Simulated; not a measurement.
Geometry relaxation, with input and output: Ta$_{2}$Si (part 1 of 2)

The run: geometry relaxation of Ta$_{2}$Si (6 atoms in the cell). Method and program: DFT PBEsol, scalar-relativistic, plane waves, PAW, no spin polarisation.

The structure derives from a Materials Project entry. It belongs to a series of runs on one base structure; here: cell and atoms relaxed tightly for response.

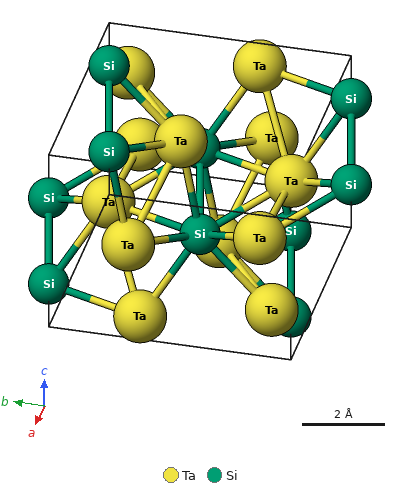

*The starting structure (ball-and-stick view of the cell 2 times as large as that of the calculation, set on its symmetry axes, seen at an oblique angle). An atom can appear more than once, as a periodic image.*

### Key numbers

- outcome: converged
- space group (tolerance 0.01 Å): I4/mcm (140)
- electrons treated: 60
- free energy: −40472.7472 eV
- Fermi energy: 17.677 eV
- gap on the k-point mesh: none (metallic)
- pressure: 0.00 GPa
- final volume: 94.95 Å³
- largest force (length of the vector) at the end: under 0.001 eV/Å
- final cell: a = 5.019 Å, b = 5.019 Å, c = 5.019 Å, α = 104.61°, β = 104.61°, γ = 119.71°
- hardware: 4 threads of Intel Xeon (Granite Rapids), 32 GiB of memory available, shared host
- wall time: 27 s (CPU time 1.7 min)
- peak memory: 0.79 GiB

Results for this metal are sensitive to the k-point mesh. Spin–orbit coupling is left out, which matters for Ta.

### Input file
```yaml
crystal:
  lattice:
    - [-3.0683767195, 3.0683767195, 2.5198993622]
    - [3.0683767195, -3.0683767195, 2.5198993622]
    - [3.0683767195, 3.0683767195, -2.5198993622]
  atoms:
    - { symbol: Ta, position: [0.663066194, 0.836933806, 0.5] }
    - { symbol: Ta, position: [0.836933806, 0.336933806, 0.1738676121] }
    - { symbol: Ta, position: [0.336933806, 0.163066194, 0.5] }
    - { symbol: Ta, position: [0.163066194, 0.663066194, 0.8261323879] }
    - { symbol: Si, position: [0.25, 0.25, 0.0] }
    - { symbol: Si, position: [0.75, 0.75, 0.0] }
basis:
  ecutwfc: 420
kpoints:
  mp_grid: { grid: [12, 12, 12] }
hamiltonian:
  xc: pbesol
scf:
  occupations: { method: fermi_dirac, width: 0.15 }
output:
  forces: true
  stress: true
  eigenvalues: true
relax:
  adjacent_minimum: "off"
  f_tol: 0.001
  max_steps: 60
  cell: { stress_tol: 0.01 }
```

Launched with:
```bash
dft run input.yaml --threads 4 --pin off --max-ram 12288MiB --backend cpu --events-out ev --progress --plain --runs-dir out
```

### Log
```
band count auto-derived: 37 (N_el = 60.0; filled up to band 30; 36 by the electrons, moments and atoms)
Engine: dft, x86_64-unknown-linux-gnu
Pseudopotentials: kind: paw
Pseudopotential: Ta, paw, valence charge 13, recommended cutoff 420 eV (normal), Ta.paw
Pseudopotential: Si, paw, valence charge 4, recommended cutoff 420 eV (normal), Si.paw
Functional definition: PBEsol
  exchange = pbesol_x
  correlation = pbesol_c
Crystal: 6 atoms, lattice volume = 94.899 Å³
Basis set: ecut = 420 eV, 1881 PW (Γ), exchange–correlation on 72×72×72 points (8 copies of the dense FFT grid, shifted against one another)
Bands: 37, of which v1, the nominal top of the filled ones, is band 30 counted from 1 (29 counted from 0)
Symmetry: 16 space group operations
Space group: I4/mcm (ITA 140), of the structure as read, at distance tolerance 4.6e-5 Å
k-points: 163 of 1728
Non-local potential: Ta, projectors of the file, l = 0: 3, l = 1: 2, l = 2: 2, l = 3: 1
Non-local potential: Si, projectors of the file, l = 0: 2, l = 1: 2, l = 2: 2
PAW form: soft (Blöchl's): semilocal exchange-correlation on the pseudo side does not see the compensation charge
PAW frozen core: Ta, regenerated for the run's functional, and the local potential with it (the file was generated under x = pbe(κ = 0.804, μ = 0.2195149727645171), c = pbe(β = 0.06672455060314922))
PAW frozen core: Si, regenerated for the run's functional, and the local potential with it (the file was generated under x = pbe(κ = 0.804, μ = 0.2195149727645171), c = pbe(β = 0.06672455060314922))
PAW one-centre angular grid: Ta, 590 points (default); XC on 64 Gauss nodes
PAW one-centre angular grid: Si, 110 points (default); XC on 64 Gauss nodes
Initial density: superposition of atomic densities (neutral atoms: chi_scale 0, normalization atom), corrected by the library's trained network
Initial wavefunctions: pseudopotential atomic-orbital guess
Functional: x = pbesol(κ = 0.804, μ = 0.12345679012345678), c = pbesol(β = 0.046)
SCF iter   1: F=—  HF=-40472.747370 eV  |F-HF|=—  |Δ(HF+E_count)|=         —  Δρ=3.21e-3  dr2=6.68e-3  ethr=1.77e-3  ⟨swp⟩=5.3  Hψ=25177  notcnv=0
preconditioner: auto → Kerker (q_TF=auto, 2.528 Å⁻¹)  [metal: Δε(μ)=0.011 eV  Ē_g=5.722 eV  σ=0.150 eV  W_gap=0.02  n_scr=18 (ndim 8)  ℏωp=20.2 eV  f_vac=0.000  D(μ)=3.49/eV (n_scr^D=18)]
SCF iter   2: F=—  HF=-40472.746635 eV  |F-HF|=—  |Δ(HF+E_count)|=   7.35e-4  Δρ=1.92e-3  dr2=2.14e-3  ethr=1.11e-5  ⟨swp⟩=2.1  Hψ=10345  notcnv=0
SCF iter   3: F=—  HF=-40472.746468 eV  |F-HF|=—  |Δ(HF+E_count)|=   1.67e-4  Δρ=2.54e-4  dr2=7.56e-5  ethr=3.57e-6  ⟨swp⟩=2.2  Hψ=8312  notcnv=0
SCF iter   4: F=—  HF=-40472.746456 eV  |F-HF|=—  |Δ(HF+E_count)|=   1.18e-5  Δρ=7.43e-5  dr2=6.02e-6  ethr=1.26e-7  ⟨swp⟩=2.0  Hψ=8168  notcnv=0
iter 5 did not close the SCF: its close was put off for the readings that it lacked (scf_convergence_deferred on its scf_iter line)
SCF iter   5: F=-40472.746455 eV  HF=-40472.746455 eV  |F-HF|=5.76e-8  |Δ(HF+E_count)|=   1.22e-6  Δρ=9.21e-6  dr2=9.67e-8  ethr=1.00e-8  ⟨swp⟩=2.0  Hψ=8452  notcnv=0
SCF iter   6: F=-40472.746455 eV  HF=-40472.746455 eV  |F-HF|=9.02e-10  |Δ(HF+E_count)|=   1.39e-8  Δρ=1.49e-6  dr2=2.08e-9  ethr=1.61e-10  ⟨swp⟩=3.5  Hψ=23187  notcnv=0
SCF 1 converged in 6 iterations: F = -40472.746455 eV  dr2 = 2.08e-9
  greatest PAW one-centre occupation: 1.000 electrons in one spin orbital (limit 2), on the Ta atom at site 3 (counted from 0), in its partial waves of l = 0
relax step   1: F+E_penalty+E_count = -40472.74645508 eV  Δ(F+E_penalty+E_count) = +0.000e0 eV  max|allowed force component| = 5.604e-2 eV/Å  Δτ_max = 0.0000 Å  P = +0.179 GPa  Ω = 94.899 Å³  (6 SCF iters, dr2 threshold 1.00e-7 eV, accepted)
Crystal: 6 atoms, lattice volume = 94.800 Å³
Initial density: handed on by an earlier stage of this run
Initial wavefunctions: those handed on with the density
iter 1 solved again at ethr=9.30e-6 eV; its pass at ethr=3.10e-3 eV (dr2=5.58e-3 eV) is discarded
SCF iter   1: F=—  HF=-40472.744299 eV  |F-HF|=—  |Δ(HF+E_count)|=         —  Δρ=1.81e-3  dr2=5.32e-3  ethr=9.30e-6  ⟨swp⟩=2.0  Hψ=25890  notcnv=0
preconditioner: auto → Kerker (q_TF=auto, 2.528 Å⁻¹)  [metal: Δε(μ)=0.006 eV  Ē_g=5.721 eV  σ=0.150 eV  W_gap=0.01  n_scr=18 (ndim 8)  ℏωp=20.2 eV  f_vac=0.000  D(μ)=3.63/eV (n_scr^D=34)]
SCF iter   2: F=—  HF=-40472.743413 eV  |F-HF|=—  |Δ(HF+E_count)|=   8.85e-4  Δρ=1.05e-3  dr2=1.90e-3  ethr=8.87e-6  ⟨swp⟩=1.0  Hψ=6032  notcnv=0
SCF iter   3: F=—  HF=-40472.742915 eV  |F-HF|=—  |Δ(HF+E_count)|=   4.98e-4  Δρ=1.26e-4  dr2=1.43e-5  ethr=3.16e-6  ⟨swp⟩=2.0  Hψ=7975  notcnv=0
SCF iter   4: F=—  HF=-40472.742921 eV  |F-HF|=—  |Δ(HF+E_count)|=   5.02e-6  Δρ=1.54e-5  dr2=2.02e-7  ethr=2.38e-8  ⟨swp⟩=2.1  Hψ=9349  notcnv=0
SCF iter   5: F=-40472.742920 eV  HF=-40472.742921 eV  |F-HF|=5.93e-9  |Δ(HF+E_count)|=   9.52e-9  Δρ=3.83e-6  dr2=1.28e-8  ethr=3.27e-10  ⟨swp⟩=6.1  Hψ=23759  notcnv=0
SCF 2 converged in 5 iterations: F = -40472.742920 eV  dr2 = 1.28e-8
relax step   2: F+E_penalty+E_count = -40472.74292050 eV  Δ(F+E_penalty+E_count) = +3.535e-3 eV  max|allowed force component| = 1.373e-1 eV/Å  Δτ_max = 0.0150 Å  P = +0.264 GPa  Ω = 94.800 Å³  energy of the carried Pulay correction = +3.323e-5 eV  (5 SCF iters, dr2 threshold 1.96e-7 eV, rejected (line search))
Crystal: 6 atoms, lattice volume = 94.984 Å³
iter 1 solved again at ethr=4.55e-6 eV; its pass at ethr=3.10e-3 eV (dr2=2.73e-3 eV) is discarded
SCF iter   1: F=—  HF=-40472.747787 eV  |F-HF|=—  |Δ(HF+E_count)|=         —  Δρ=1.28e-3  dr2=2.58e-3  ethr=4.55e-6  ⟨swp⟩=2.0  Hψ=25843  notcnv=0
preconditioner: auto → Kerker (q_TF=auto, 2.527 Å⁻¹)  [metal: Δε(μ)=0.004 eV  Ē_g=5.724 eV  σ=0.150 eV  W_gap=0.01  n_scr=18 (ndim 8)  ℏωp=20.2 eV  f_vac=0.000  D(μ)=3.53/eV (n_scr^D=18)]
SCF iter   2: F=—  HF=-40472.747364 eV  |F-HF|=—  |Δ(HF+E_count)|=   4.23e-4  Δρ=7.46e-4  dr2=9.26e-4  ethr=4.30e-6  ⟨swp⟩=1.0  Hψ=6032  notcnv=0
SCF iter   3: F=—  HF=-40472.747120 eV  |F-HF|=—  |Δ(HF+E_count)|=   2.44e-4  Δρ=8.68e-5  dr2=6.91e-6  ethr=1.54e-6  ⟨swp⟩=2.0  Hψ=7962  notcnv=0
SCF iter   4: F=—  HF=-40472.747126 eV  |F-HF|=—  |Δ(HF+E_count)|=   6.04e-6  Δρ=1.19e-5  dr2=1.15e-7  ethr=1.15e-8  ⟨swp⟩=2.1  Hψ=9178  notcnv=0
SCF iter   5: F=—  HF=-40472.747126 eV  |F-HF|=—  |Δ(HF+E_count)|=   1.62e-7  Δρ=2.51e-6  dr2=5.06e-9  ethr=1.92e-10  ⟨swp⟩=2.2  Hψ=9380  notcnv=0
SCF iter   6: F=—  HF=-40472.747126 eV  |F-HF|=—  |Δ(HF+E_count)|=  9.46e-10  Δρ=3.89e-7  dr2=1.03e-10  ethr=8.43e-12  ⟨swp⟩=2.2  Hψ=10183  notcnv=0
SCF iter   7: F=-40472.747126 eV  HF=-40472.747126 eV  |F-HF|=7.28e-12  |Δ(HF+E_count)|=  2.91e-11  Δρ=5.16e-8  dr2=1.41e-12  ethr=1.00e-12  ⟨swp⟩=5.2  Hψ=29991  notcnv=0
SCF 3 converged in 7 iterations: F = -40472.747126 eV  dr2 = 1.41e-12
relax step   3: F+E_penalty+E_count = -40472.74712564 eV  Δ(F+E_penalty+E_count) = -6.706e-4 eV  max|allowed force component| = 5.382e-4 eV/Å  Δτ_max = 0.0043 Å  P = -0.079 GPa  Ω = 94.984 Å³  energy of the carried Pulay correction = -2.875e-5 eV  (7 SCF iters, accepted)
Crystal: 6 atoms, lattice volume = 94.946 Å³
iter 1 solved again at ethr=5.91e-10 eV; its pass at ethr=3.10e-3 eV (dr2=3.54e-7 eV) is discarded
SCF iter   1: F=—  HF=-40472.747141 eV  |F-HF|=—  |Δ(HF+E_count)|=         —  Δρ=1.49e-5  dr2=3.12e-7  ethr=5.91e-10  ⟨swp⟩=3.0  Hψ=31828  notcnv=0
preconditioner: auto → Kerker (q_TF=auto, 2.527 Å⁻¹)  [metal: Δε(μ)=0.001 eV  Ē_g=5.723 eV  σ=0.150 eV  W_gap=0.00  n_scr=18 (ndim 8)  ℏωp=20.2 eV  f_vac=0.000  D(μ)=3.53/eV (n_scr^D=18)]
SCF iter   2: F=—  HF=-40472.747146 eV  |F-HF|=—  |Δ(HF+E_count)|=   5.24e-6  Δρ=8.69e-6  dr2=1.02e-7  ethr=5.20e-10  ⟨swp⟩=1.1  Hψ=6052  notcnv=0
SCF iter   3: F=-40472.747146 eV  HF=-40472.747146 eV  |F-HF|=1.25e-9  |Δ(HF+E_count)|=   1.95e-8  Δρ=1.09e-6  dr2=1.81e-9  ethr=2.86e-11  ⟨swp⟩=3.0  Hψ=24035  notcnv=0
SCF 4 converged in 3 iterations: F = -40472.747146 eV  dr2 = 1.81e-9
relax step   4: F+E_penalty+E_count = -40472.74714631 eV  Δ(F+E_penalty+E_count) = -2.067e-5 eV  max|allowed force component| = 3.151e-4 eV/Å  Δτ_max = 0.0000 Å  P = +0.012 GPa  Ω = 94.946 Å³  energy of the carried Pulay correction = -1.597e-5 eV  (3 SCF iters, dr2 threshold 1.72e-8 eV, accepted)
Crystal: 6 atoms, lattice volume = 94.951 Å³
iter 1 solved again at ethr=1.96e-11 eV; its pass at ethr=3.10e-3 eV (dr2=1.17e-8 eV) is discarded
SCF iter   1: F=—  HF=-40472.747140 eV  |F-HF|=—  |Δ(HF+E_count)|=         —  Δρ=3.21e-6  dr2=1.08e-8  ethr=1.96e-11  ⟨swp⟩=3.0  Hψ=33790  notcnv=0
preconditioner: auto → Kerker (q_TF=auto, 2.527 Å⁻¹)  [metal: Δε(μ)=0.001 eV  Ē_g=5.722 eV  σ=0.150 eV  W_gap=0.00  n_scr=18 (ndim 8)  ℏωp=20.2 eV  f_vac=0.000  D(μ)=3.53/eV (n_scr^D=18)]
SCF iter   2: F=—  HF=-40472.747145 eV  |F-HF|=—  |Δ(HF+E_count)|=   5.28e-6  Δρ=1.95e-6  dr2=4.66e-9  ethr=1.79e-11  ⟨swp⟩=2.0  Hψ=7273  notcnv=0
SCF iter   3: F=-40472.747145 eV  HF=-40472.747145 eV  |F-HF|=7.28e-12  |Δ(HF+E_count)|=   1.12e-9  Δρ=2.69e-7  dr2=5.13e-11  ethr=1.00e-12  ⟨swp⟩=3.0  Hψ=22991  notcnv=0
SCF 5 converged in 3 iterations: F = -40472.747145 eV  dr2 = 5.13e-11
relax step   5: F+E_penalty+E_count = -40472.74714481 eV  Δ(F+E_penalty+E_count) = +1.497e-6 eV  max|allowed force component| = 1.233e-5 eV/Å  Δτ_max = 0.0000 Å  P = +0.000 GPa  Ω = 94.951 Å³  energy of the carried Pulay correction = -1.771e-5 eV  (3 SCF iters, dr2 threshold 5.34e-10 eV, accepted)
Initial wavefunctions: pseudopotential atomic-orbital guess (no wavefunctions were taken with the density)
iter 1 solved again at ethr=2.07e-7 eV; its pass at ethr=3.10e-3 eV (dr2=1.24e-4 eV) is discarded
SCF iter   1: F=—  HF=-40472.747158 eV  |F-HF|=—  |Δ(HF+E_count)|=         —  Δρ=1.42e-6  dr2=2.03e-9  ethr=2.07e-7  ⟨swp⟩=3.1  Hψ=39965  notcnv=0
eigensolver tolerance schedule: the retry pair's looser diagonalisation over-reported the residual by 61402.72 of it (diagonalisation noise at an unbounded share of the residual, at the tolerance the schedule requests for it); recorded, not acted on — ethr = c·dr2/N_el stays at c = 1.0e-1
SCF iter   2: F=—  HF=-40472.747164 eV  |F-HF|=—  |Δ(HF+E_count)|=   5.32e-6  Δρ=6.86e-7  dr2=4.77e-10  ethr=3.38e-12  ⟨swp⟩=4.0  Hψ=18427  notcnv=0
SCF iter   3: F=—  HF=-40472.747164 eV  |F-HF|=—  |Δ(HF+E_count)|=  6.55e-11  Δρ=4.77e-7  dr2=2.03e-10  ethr=1.00e-12  ⟨swp⟩=1.0  Hψ=6042  notcnv=0
SCF iter   4: F=—  HF=-40472.747164 eV  |F-HF|=—  |Δ(HF+E_count)|=  4.37e-11  Δρ=7.32e-8  dr2=7.05e-12  ethr=1.00e-12  ⟨swp⟩=2.0  Hψ=8147  notcnv=0
SCF iter   5: F=-40472.747164 eV  HF=-40472.747164 eV  |F-HF|=3.64e-11  |Δ(HF+E_count)|=  2.91e-11  Δρ=2.51e-8  dr2=1.12e-12  ethr=1.00e-12  ⟨swp⟩=6.5  Hψ=26283  notcnv=0
SCF 6 converged in 5 iterations: F = -40472.747164 eV  dr2 = 1.12e-12
relax step   6: F+E_penalty+E_count = -40472.74716359 eV  Δ(F+E_penalty+E_count) = -1.878e-5 eV  max|allowed force component| = 1.226e-5 eV/Å  Δτ_max = 0.0000 Å  P = +0.001 GPa  Ω = 94.951 Å³  stress off target by 2.09e-3 GPa  SCF on the basis re-selected at this cell (its energy is not comparable with the rows above)  (5 SCF iters)
```

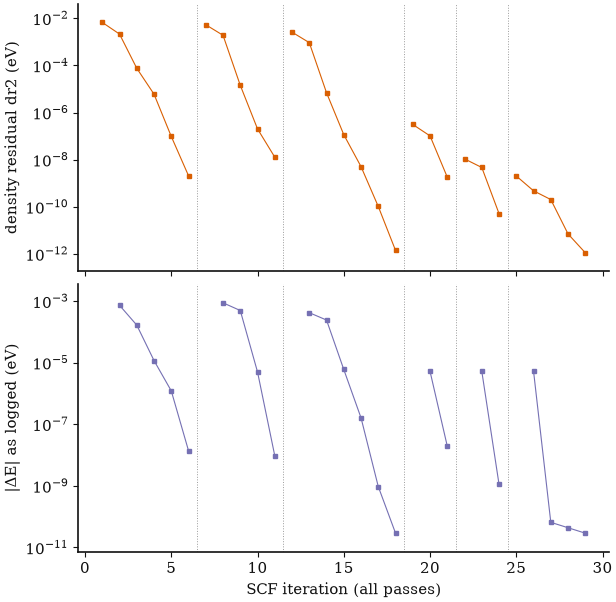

*Convergence of the self-consistent field: density residual dr2 and size of the energy change against the SCF iteration. The dotted lines part the SCF passes of the relaxation: geometry steps, rejected trials and re-solves on a re-selected basis.*

The 6 passes take 3 to 7 iterations each, 29 in all.
